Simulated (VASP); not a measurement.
# A VASP study of BaCuSe2 (PBE + D3): structure first, properties next, part 3 of 5

Wanted: the relaxed cell of BaCuSe2 and its properties. The cell is invented: it takes the structure of a Materials Project entry for BaCuS2 (space group 119 there), with some of its atoms replaced by other elements, volume scaled by an estimate. It may not be a known or stable phase.

VASP 6.6.1; PBE with D3, no spin polarisation; plane waves and PAW (Ba_sv, Se, Cu); invented cell.

Still holding for the runs below: This run has no spin polarisation, although Cu can carry a moment. Its electron count is odd, so without a moment it is a metal by construction.

So far. Step 3 (Relaxing cell and atoms (PBE + D3)): It ends with a largest force of 0.001 eV/Å and a pressure of 0.06 GPa. Step 4 (Density, ELF and potential (PBE + D3)): In this run the pressure is 0.03 GPa, small enough to go on.

### 5. Band structure (PBE + D3)

Levels along the symmetry lines show where the bands peak and cross; KPOINTS_OPT computes them in the converged potential.

The input, INCAR:

```
SYSTEM = BaCuSe2
PREC = Accurate
ENCUT = 400
EDIFF = 1E-06
NELM = 100
ISMEAR = -1
SIGMA = 0.05
LREAL = .FALSE.
ALGO = Normal
GGA = PE
IVDW = 11
NBANDS = 30
LORBIT = 11
LWAVE = .FALSE.
LCHARG = .FALSE.
KPAR = 2
```

The input, POSCAR:

```
BaCuSe2
1.0
   -2.0923426358      2.0923426358      5.6896393880
    2.0923426358     -2.0923426358      5.6896393880
    2.0923426358      2.0923426358     -5.6896393880
Ba Se Cu
1 2 1
Direct
    0.0000000000      0.0000000000      0.0000000000
    0.6426053901      0.6426053901      0.0000000000
    0.3573946099      0.3573946099      0.0000000000
    0.7500000000      0.2500000000      0.5000000000
```

The input, KPOINTS:

```
Automatic mesh
0
Gamma
8 8 8
0 0 0
```

The input, KPOINTS_OPT:

```
Line mode
16
Line-mode
Reciprocal
  0.00000000   0.00000000   0.00000000 GAMMA
  0.00000000   0.00000000   0.50000000 X

  0.00000000   0.00000000   0.50000000 X
 -0.06761859   0.06761859   0.50000000 Y

 -0.06761859   0.06761859   0.50000000 Y
 -0.28380930   0.28380930   0.28380930 S

 -0.28380930   0.28380930   0.28380930 S
  0.00000000   0.00000000   0.00000000 GAMMA

  0.00000000   0.00000000   0.00000000 GAMMA
  0.50000000   0.50000000  -0.50000000 Z

  0.50000000   0.50000000  -0.50000000 Z
  0.28380930   0.71619070  -0.28380930 S1

  0.28380930   0.71619070  -0.28380930 S1
  0.00000000   0.50000000   0.00000000 N

  0.00000000   0.50000000   0.00000000 N
  0.25000000   0.25000000   0.25000000 P

  0.25000000   0.25000000   0.25000000 P
  0.50000000   0.50000000  -0.06761859 Y1

  0.50000000   0.50000000  -0.06761859 Y1
  0.50000000   0.50000000  -0.50000000 Z

  0.00000000   0.00000000   0.50000000 X
  0.25000000   0.25000000   0.25000000 P
```

Potentials, in the order of the species: Ba_sv, Se and Cu (PBE family, release 64).

The run is started by

```console
> mpirun -np 2 vasp_std
```

The program printed:

```text
[... set-up lines as in an earlier step ...]
 entering main loop
       N       E                     dE             d eps       ncg     rms          rms(c)
DAV:   1     0.218833877610E+03    0.21883E+03   -0.11130E+04  3554   0.888E+02
DAV:   2     0.158655262447E+01   -0.21725E+03   -0.19555E+03  3838   0.230E+02
DAV:   3    -0.182125164180E+02   -0.19799E+02   -0.18954E+02  4674   0.774E+01
DAV:   4    -0.188816087950E+02   -0.66909E+00   -0.66580E+00  4834   0.129E+01
DAV:   5    -0.188993217246E+02   -0.17713E-01   -0.17705E-01  4706   0.201E+00    0.149E+01
DAV:   6    -0.223213820979E+02   -0.34221E+01   -0.46724E+01  4062   0.139E+02    0.136E+01
DAV:   7    -0.169621296628E+02    0.53593E+01   -0.12632E+01  4380   0.631E+01    0.495E+00
DAV:   8    -0.166608338641E+02    0.30130E+00   -0.29169E+00  4874   0.412E+01    0.304E+00
DAV:   9    -0.166320794521E+02    0.28754E-01   -0.91538E-01  5088   0.227E+01    0.125E+00
DAV:  10    -0.166104070698E+02    0.21672E-01   -0.86535E-02  5366   0.666E+00    0.258E-01
DAV:  11    -0.166112877307E+02   -0.88066E-03   -0.12302E-02  5300   0.653E-01    0.173E-01
DAV:  12    -0.166113719450E+02   -0.84214E-04   -0.22237E-03  4974   0.139E+00    0.108E-01
DAV:  13    -0.166111734739E+02    0.19847E-03   -0.64782E-04  5486   0.666E-01    0.393E-02
DAV:  14    -0.166111756180E+02   -0.21441E-05   -0.75761E-05  5498   0.908E-02    0.247E-02
DAV:  15    -0.166111779001E+02   -0.22821E-05   -0.63589E-06  4730   0.372E-02    0.197E-02
DAV:  16    -0.166111754984E+02    0.24017E-05   -0.74986E-06  4970   0.643E-02    0.361E-03
DAV:  17    -0.166111754028E+02    0.95619E-07   -0.72638E-07  2304   0.431E-03
   1 F= -.17595298E+02 E0= -.17583849E+02  d E =-.228966E-01
 Start KPOINTS_OPT (optional k-point list driver)
k-point batch [1-59\176]
       N       E                     dE             ncg
DAV:   1     0.675139099709E+04   -0.36459E+05     3546
DAV:   2    -0.591171971841E+04   -0.12663E+05     3822
DAV:   3    -0.704587599441E+04   -0.11342E+04     4686
DAV:   4    -0.708215173522E+04   -0.36276E+02     4804
DAV:   5    -0.708309072429E+04   -0.93899E+00     4776
DAV:   6    -0.708311730160E+04   -0.26577E-01     4962
DAV:   7    -0.708311766826E+04   -0.36666E-03     4890
DAV:   8    -0.708311767184E+04   -0.35736E-05     3510
DAV:   9    -0.708311767217E+04   -0.33007E-06     2820
[...]
k-point batch [119-176\176]
       N       E                     dE             ncg
DAV:   1     0.722215443882E+04   -0.44060E+05     3488
DAV:   2    -0.512437234904E+04   -0.12347E+05     3706
DAV:   3    -0.622137650854E+04   -0.10970E+04     4640
DAV:   4    -0.625770952243E+04   -0.36333E+02     4682
DAV:   5    -0.625865710164E+04   -0.94758E+00     4736
DAV:   6    -0.625868772693E+04   -0.30625E-01     4868
DAV:   7    -0.625868805766E+04   -0.33073E-03     4880
DAV:   8    -0.625868806211E+04   -0.44539E-05     3486
DAV:   9    -0.625868806244E+04   -0.32386E-06     2758
```

Elapsed: 5.3 min, on 2 MPI ranks of AMD EPYC 7R43, shared host; peak memory 0.73 GiB.

OUTCAR, selected parts (step 5):

```text
   k-points           NKPTS =     59   k-points in BZ     NKDIM =     59   number of bands    NBANDS=     30

   NELECT =      33.0000    total number of electrons

 E-fermi :   3.4295

 k-point     1 :       0.0000    0.0000    0.0000
  band No.  band energies     occupation
    ...
     12       1.1645      2.00000
     13       1.5445      2.00000
     14       1.5445      2.00000
     15       3.4053      1.23703
     16       3.4053      1.23702
     17       4.4327      0.00000
     18       4.6628      0.00000
     19       5.8031      0.00000
     20       8.1837      0.00000
     21       8.5304      0.00000
    ...

 Edisp (eV)   -0.98412

  Total       0.02547     0.02547     0.01616     0.00000     0.00000     0.00000
  in kB       0.40949     0.40949     0.25978     0.00000     0.00000     0.00000
  external pressure =        0.36 kB  Pullay stress =        0.00 kB

 POSITION                                       TOTAL-FORCE (eV/Angst)
 -----------------------------------------------------------------------------------
      0.00000      0.00000      0.00000         0.000000     -0.000000     -0.000000
      0.00000      0.00000      7.31239        -0.000000      0.000000      0.000762
      0.00000      0.00000      4.06689        -0.000000      0.000000     -0.000762
     -0.00000      2.09234      2.84482         0.000000     -0.000000      0.000000
 -----------------------------------------------------------------------------------
    total drift:                               -0.000002      0.000002      0.000000

  FREE ENERGIE OF THE ION-ELECTRON SYSTEM (eV)
  ---------------------------------------------------
  free  energy   TOTEN  =       -17.5952975399 eV

  energy  without entropy=      -17.5724009581  energy(sigma->0) =      -17.58384925

[... 8 parts as in an earlier step ...]

[... 8 further parts left out ...]
```

Spin-orbit coupling is off here; with elements this heavy it splits and shifts levels by tenths of an eV or more.

This step gave:

- SCF cycles: 17
- bands: 30
- pressure: 0.03596 GPa

Electronic bands along the path, in eV, zero at the Fermi level; # counts the bands kept:

```
    point     #8     #9    #10    #11   #12   #13   #14   #15
        Γ  -1.89  -0.02  -0.02   1.00  1.23  2.37  4.75  5.10
        X  -1.91  -1.38  -1.35  -0.92  3.35  5.00  6.01  6.29
        Y  -1.84  -1.45  -1.38  -0.90  3.49  4.98  5.83  6.07
        S  -1.25  -1.24  -0.23   0.14  2.30  2.61  4.00  4.69
        Γ  -1.89  -0.02  -0.02   1.00  1.23  2.37  4.75  5.10
        Z  -1.59  -1.03   0.09   0.09  1.26  2.22  4.83  4.98
       S1  -1.25  -1.24  -0.23   0.14  2.30  2.61  4.00  4.69
        N  -1.13  -1.06  -0.43  -0.14  2.26  3.33  3.94  5.13
        P  -1.79  -1.52  -1.31  -1.11  4.26  4.91  4.99  5.94
       Y1  -1.84  -1.45  -1.38  -0.90  3.49  4.98  5.83  6.07
        Z  -1.59  -1.03   0.09   0.09  1.26  2.22  4.83  4.98
jump to X  -1.91  -1.38  -1.35  -0.92  3.35  5.00  6.01  6.29
        P  -1.79  -1.52  -1.31  -1.11  4.26  4.91  4.99  5.94
```

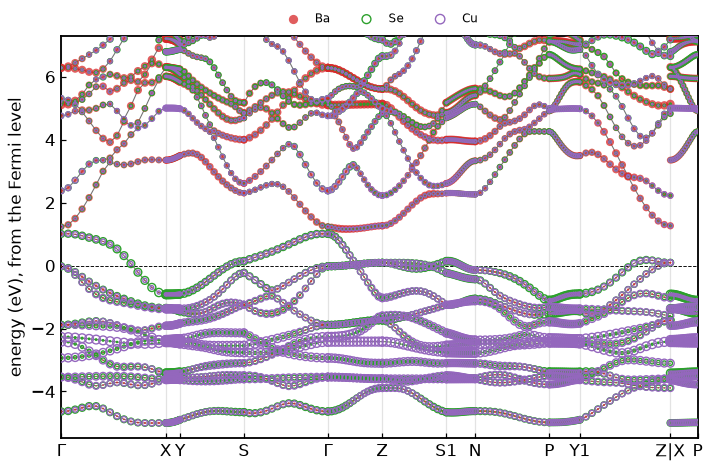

Electronic bands along the path; dots are coloured as in the legend, and their area grows with the weight.

There is no gap at this level.

### 6. Total and projected DOS (PBE + D3)

A density of states needs more k-points than a total energy; ISMEAR = -5 takes tetrahedra, and LORBIT projects the states on the PAW spheres. The mesh is finer than in the run before.

INCAR, as its differences from that of step 5:

```diff
@@ -5,3 +5,3 @@
 NELM = 100
-ISMEAR = -1
+ISMEAR = -5
 SIGMA = 0.05
@@ -16 +16,2 @@
 KPAR = 2
+NEDOS = 2001
```

POSCAR is that of step 5.

The input, KPOINTS:

```
Automatic mesh
0
Gamma
11 11 11
0 0 0
```

The run is started by

```console
> mpirun -np 2 vasp_std
```

The program printed:

```text
[... set-up lines as in an earlier step ...]
 entering main loop
       N       E                     dE             d eps       ncg     rms          rms(c)
DAV:   1     0.219387680224E+03    0.21939E+03   -0.11242E+04  7568   0.893E+02
DAV:   2     0.162041212137E+01   -0.21777E+03   -0.19601E+03  8164   0.233E+02
DAV:   3    -0.181677135577E+02   -0.19788E+02   -0.18921E+02  9990   0.765E+01
DAV:   4    -0.188664539392E+02   -0.69874E+00   -0.69479E+00 10244   0.131E+01
DAV:   5    -0.188842873147E+02   -0.17833E-01   -0.17821E-01 10110   0.199E+00    0.149E+01
DAV:   6    -0.222951042167E+02   -0.34108E+01   -0.45240E+01  8690   0.138E+02    0.136E+01
DAV:   7    -0.169497144854E+02    0.53454E+01   -0.12614E+01  9352   0.630E+01    0.495E+00
DAV:   8    -0.166496443627E+02    0.30007E+00   -0.28297E+00 10272   0.413E+01    0.305E+00
DAV:   9    -0.166204850300E+02    0.29159E-01   -0.87705E-01 10898   0.228E+01    0.124E+00
DAV:  10    -0.165991220066E+02    0.21363E-01   -0.82842E-02 11436   0.663E+00    0.262E-01
DAV:  11    -0.165999566155E+02   -0.83461E-03   -0.12199E-02 11622   0.674E-01    0.172E-01
DAV:  12    -0.166000709103E+02   -0.11429E-03   -0.19652E-03 10776   0.136E+00    0.106E-01
DAV:  13    -0.165998680028E+02    0.20291E-03   -0.60151E-04 11700   0.647E-01    0.397E-02
DAV:  14    -0.165998653202E+02    0.26826E-05   -0.74325E-05 11764   0.947E-02    0.249E-02
DAV:  15    -0.165998689002E+02   -0.35800E-05   -0.70133E-06 10642   0.386E-02    0.195E-02
DAV:  16    -0.165998676411E+02    0.12591E-05   -0.76289E-06 10436   0.692E-02    0.357E-03
DAV:  17    -0.165998674462E+02    0.19492E-06   -0.85631E-07  4812   0.464E-03
   1 F= -.17583990E+02 E0= -.17583990E+02  d E =0.000000E+00
 -----------------------------------------------------------------------------
|                                                                             |
|           W    W    AA    RRRRR   N    N  II  N    N   GGGG   !!!           |
|           W    W   A  A   R    R  NN   N  II  NN   N  G    G  !!!           |
|           W    W  A    A  R    R  N N  N  II  N N  N  G       !!!           |
|           W WW W  AAAAAA  RRRRR   N  N N  II  N  N N  G  GGG   !            |
|           WW  WW  A    A  R   R   N   NN  II  N   NN  G    G                |
|           W    W  A    A  R    R  N    N  II  N    N   GGGG   !!!           |
|                                                                             |
|     Tetrahedron method does not include variations of the Fermi             |
|     occupations, so forces and stress will be inaccurate. We suggest        |
|     using a different smearing scheme ISMEAR = 1 or 2 for metals in         |
|     relaxations.                                                            |
|                                                                             |
 -----------------------------------------------------------------------------
```

Run time: 7.3 min. Hardware: 2 MPI ranks; peak memory 0.86 GiB; 15 min of CPU time.

OUTCAR, selected parts (step 6):

```text
   k-points           NKPTS =    126   k-points in BZ     NKDIM =    126   number of bands    NBANDS=     30

   NELECT =      33.0000    total number of electrons

 E-fermi :   3.4114

 k-point     1 :       0.0000    0.0000    0.0000
  band No.  band energies     occupation
    ...
     12       1.1681      2.00000
     13       1.5450      2.00000
     14       1.5450      2.00000
     15       3.4061      1.99784
     16       3.4061      1.99324
     17       4.4294      0.00000
     18       4.6628      0.00000
     19       5.8031      0.00000
     20       8.1846      0.00000
     21       8.5313      0.00000
    ...

 Edisp (eV)   -0.98412

  Total       0.02462     0.02462    -0.03526     0.00000    -0.00000     0.00000
  in kB       0.39590     0.39590    -0.56705     0.00000    -0.00000     0.00000
  external pressure =        0.07 kB  Pullay stress =        0.00 kB

 POSITION                                       TOTAL-FORCE (eV/Angst)
 -----------------------------------------------------------------------------------
      0.00000      0.00000      0.00000         0.000000      0.000000     -0.000000
      0.00000      0.00000      7.31239        -0.000000     -0.000000     -0.006606
      0.00000      0.00000      4.06689         0.000000      0.000000      0.006606
     -0.00000      2.09234      2.84482         0.000000      0.000000      0.000000
 -----------------------------------------------------------------------------------
    total drift:                               -0.000002      0.000002      0.000000

  FREE ENERGIE OF THE ION-ELECTRON SYSTEM (eV)
  ---------------------------------------------------
  free  energy   TOTEN  =       -17.5839895833 eV

  energy  without entropy=      -17.5839895833  energy(sigma->0) =      -17.58398958

[... 6 parts as in an earlier step ...]

[... 10 further parts left out ...]
```

With tetrahedra the forces and stress of a metal are not exact derivatives of the energy.

Numbers from this step:

- irreducible k-points: 126
- free energy (TOTEN): -17.58 eV
- Fermi energy: 3.411 eV
- pressure: 0.007492 GPa
- DOS at the Fermi level: 2.807 states/eV/cell

The density of states has structure finer than the step of the table below, so its rows give means over 1 eV, whole bins alone (the curve runs from -12.0 to 5.62 eV). Peaks (eV: height): total -11.9: 13.5, -3.7: 25.2, -3.5: 20.6, -2.7: 15.3; Cu d -3.7: 9.22, -3.5: 9.40, -2.7: 11.1, -2.5: 10.6; Se p -3.7: 6.73, -3.5: 5.03, -3.2: 1.94, -1.1: 1.54; Ba d -3.7: 0.358, 3.6: 0.945, 5.0: 1.63, 5.4: 2.34; Ba p -11.8: 3.13, -11.6: 2.76.

States under -12.0 eV and over 5.6 eV are left out. The density of states by energy, zero at the Fermi level; means over each step; values in states/eV/cell:

```
energy (eV)  total     Cu d    Se p    Ba d     Ba p     Se s
        -11  0.319  0.00305  5.8e-4  1.6e-4    0.118    0.148
        -10      0        0       0       0        0        0
         -9      0        0       0       0        0        0
         -8      0        0       0       0        0        0
         -7      0        0       0       0        0        0
         -6      0        0       0       0        0        0
         -5   1.10   0.0496   0.332  0.0150   0.0179  0.00991
         -4   4.69     1.67    1.24  0.0498   0.0436   0.0124
         -3   4.80     2.82   0.739  0.0317   0.0404   0.0132
         -2   5.36     3.27   0.715  0.0584   0.0337   0.0319
         -1   4.07     1.26    1.21   0.110   0.0478   0.0252
          0   2.25    0.498   0.877  0.0530   0.0101   0.0119
          1  0.284   0.0514   0.106  0.0204  0.00105  0.00191
          2  0.530   0.0199  0.0303   0.158  0.00276  0.00924
          3   1.92   0.0527   0.116   0.538   0.0133   0.0716
          4   2.76   0.0641   0.164   0.867   0.0188   0.0763
          5   4.07   0.0764   0.295    1.41   0.0331   0.0745
```

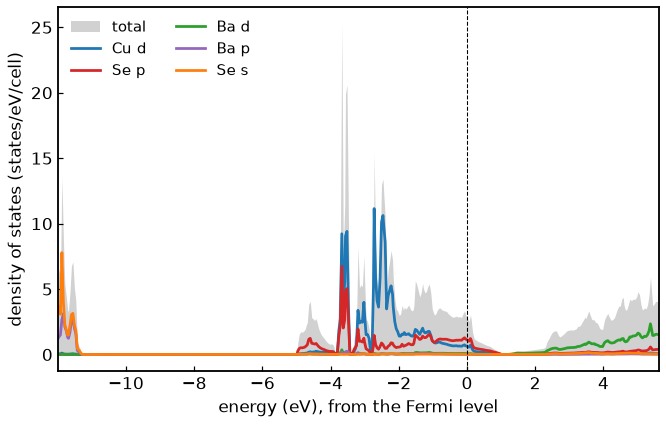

Density of states, plotted against energy.

The finer mesh and the other smearing move the Fermi level by -0.02 eV from the 8×8×8 run, a small shift, which tests the Fermi level alone. Of the states within 0.3 eV of the Fermi level, the largest shares in the PAW spheres are Se p 39 % and Cu d 22 %. The rest lies in smaller channels or between the spheres.

### 7. Volume scan with PBE + D3

An equation of state needs energies on both sides of the minimum, all on one mesh and cutoff.

The input, INCAR:

```
SYSTEM = BaCuSe2
PREC = Accurate
ENCUT = 400
EDIFF = 1E-06
NELM = 100
ISMEAR = -1
SIGMA = 0.05
LREAL = .FALSE.
ALGO = Normal
GGA = PE
IVDW = 11
NBANDS = 22
LORBIT = 11
LWAVE = .FALSE.
LCHARG = .FALSE.
KPAR = 2
ISIF = 2
```

The input, POSCAR:

```
BaCuSe2
1.0
   -2.0496297807      2.0496297807      5.5734917081
    2.0496297807     -2.0496297807      5.5734917081
    2.0496297807      2.0496297807     -5.5734917081
Ba Se Cu
1 2 1
Direct
    0.0000000000      0.0000000000      0.0000000000
    0.6426053901      0.6426053901      0.0000000000
    0.3573946099      0.3573946099      0.0000000000
    0.7500000000      0.2500000000      0.5000000000
```

The input, KPOINTS:

```
Automatic mesh
0
Gamma
8 8 8
0 0 0
```

The run is started by

```console
> mpirun -np 2 vasp_std
```

The program printed:

```text
[... set-up lines as in an earlier step ...]
 entering main loop
       N       E                     dE             d eps       ncg     rms          rms(c)
DAV:   1     0.235977245011E+03    0.23598E+03   -0.11963E+04  2596   0.123E+03
DAV:   2     0.523601856091E+01   -0.23074E+03   -0.21789E+03  2830   0.297E+02
DAV:   3    -0.178670128822E+02   -0.23103E+02   -0.21688E+02  3508   0.101E+02
DAV:   4    -0.188553015933E+02   -0.98829E+00   -0.98151E+00  3594   0.195E+01
DAV:   5    -0.189001813466E+02   -0.44880E-01   -0.44837E-01  3752   0.394E+00    0.157E+01
DAV:   6    -0.222551001215E+02   -0.33549E+01   -0.73028E+01  2860   0.202E+02    0.139E+01
DAV:   7    -0.167875924805E+02    0.54675E+01   -0.16821E+01  3046   0.955E+01    0.530E+00
DAV:   8    -0.164496290828E+02    0.33796E+00   -0.41727E+00  4030   0.530E+01    0.259E+00
DAV:   9    -0.164657685008E+02   -0.16139E-01   -0.80031E-01  4138   0.214E+01    0.903E-01
DAV:  10    -0.164584510629E+02    0.73174E-02   -0.86204E-02  3926   0.848E+00    0.262E-01
DAV:  11    -0.164592220471E+02   -0.77098E-03   -0.11925E-02  4056   0.283E+00    0.213E-01
DAV:  12    -0.164591818442E+02    0.40203E-04   -0.23651E-03  3972   0.105E+00    0.170E-02
DAV:  13    -0.164591989400E+02   -0.17096E-04   -0.19526E-04  4234   0.135E-01    0.159E-02
DAV:  14    -0.164592004175E+02   -0.14775E-05   -0.32776E-05  4052   0.162E-01    0.973E-03
DAV:  15    -0.164591993219E+02    0.10956E-05   -0.57016E-06  3182   0.775E-02    0.264E-03
DAV:  16    -0.164591993549E+02   -0.33023E-07   -0.67825E-07  2122   0.585E-03
   1 F= -.17519641E+02 E0= -.17509240E+02  d E =-.208015E-01
```

The job ended after 2.4 min (2 MPI ranks; peak memory 0.58 GiB; 4.7 min of CPU time).

Parts of OUTCAR (step 7):

```text
   ENCUT  =  400.0 eV  29.40 Ry    5.42 a.u.  10.24 10.24 10.24*2*pi/ulx,y,z

   NELECT =      33.0000    total number of electrons

 E-fermi :   3.9427

 k-point     1 :       0.0000    0.0000    0.0000
  band No.  band energies     occupation
    ...
     12       1.4810      2.00000
     13       1.8840      2.00000
     14       1.8840      2.00000
     15       3.9446      0.98079
     16       3.9446      0.98079
     17       4.9255      0.00000
     18       5.1615      0.00000
     19       6.6502      0.00000
     20       8.7189      0.00000
     21       9.1698      0.00000
    ...

 Edisp (eV)   -1.06044

  Total       2.48067     2.48067     2.10784     0.00000    -0.00000     0.00000
  in kB      42.43673    42.43673    36.05865     0.00000    -0.00000     0.00000
  external pressure =       40.31 kB  Pullay stress =        0.00 kB

 POSITION                                       TOTAL-FORCE (eV/Angst)
 -----------------------------------------------------------------------------------
      0.00000      0.00000      0.00000         0.000000     -0.000000     -0.000000
      0.00000      0.00000      7.16311        -0.000000      0.000000     -0.069008
      0.00000      0.00000      3.98387        -0.000000      0.000000      0.069008
      0.00000      2.04963      2.78675         0.000000     -0.000000     -0.000000
 -----------------------------------------------------------------------------------
    total drift:                               -0.000001      0.000001      0.000000

  FREE ENERGIE OF THE ION-ELECTRON SYSTEM (eV)
  ---------------------------------------------------
  free  energy   TOTEN  =       -17.5196412041 eV

  energy  without entropy=      -17.4988397244  energy(sigma->0) =      -17.50924046

[... 3 parts as in an earlier step ...]

[... 13 further parts left out ...]
```

The scan keeps the cell's shape and the fractional positions fixed.

Numbers from this step:

- SCF cycles: 16
- bands: 22
- irreducible k-points: 59
- free energy (TOTEN): -17.52 eV
- energy at zero smearing: -17.51 eV
- Fermi energy: 3.943 eV
- pressure: 4.031 GPa

Force by atom:

```
atom  x (eV/Å)  y (eV/Å)  z (eV/Å)    size
 Ba1    0.0000    0.0000    0.0000  0.0000
 Se2    0.0000    0.0000   -0.0690  0.0690
 Se3    0.0000    0.0000    0.0690  0.0690
 Cu4    0.0000    0.0000    0.0000  0.0000
```

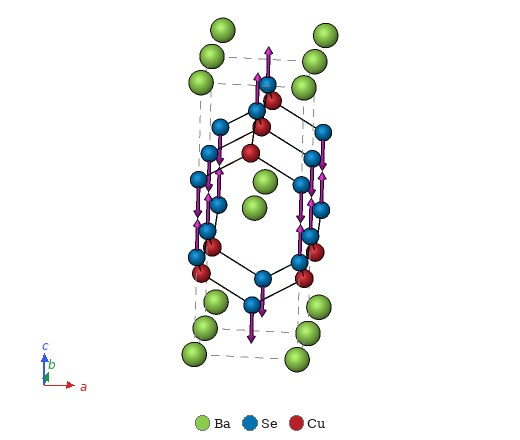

Force as arrows, the longest 0.0690 eV/Å. 1×2×1 conventional cells are drawn. Some periodic images of atoms are drawn too.

The pressure here is 4.03 GPa.

[end of part 3 of 5]

[Lines on the potential files, build, host, timing and source positions are cut from VASP's logs without a mark.]

[Logs are printed without paths, hosts, clocks, repeated set-up lines and the standing remarks that a program may print on its own settings, such as how far it seeks lower states.]

[Hosts, paths, dates, database ids (printed as entryN), source tags and the programs' standing remarks are cut or masked in the printed files.]

[A measured line is paired with the nearest computed mode of its activity, which favours agreement.]

[In band tables of VASP the shares of atoms and orbitals are scaled to a sum of 1 inside the atoms' spheres.]
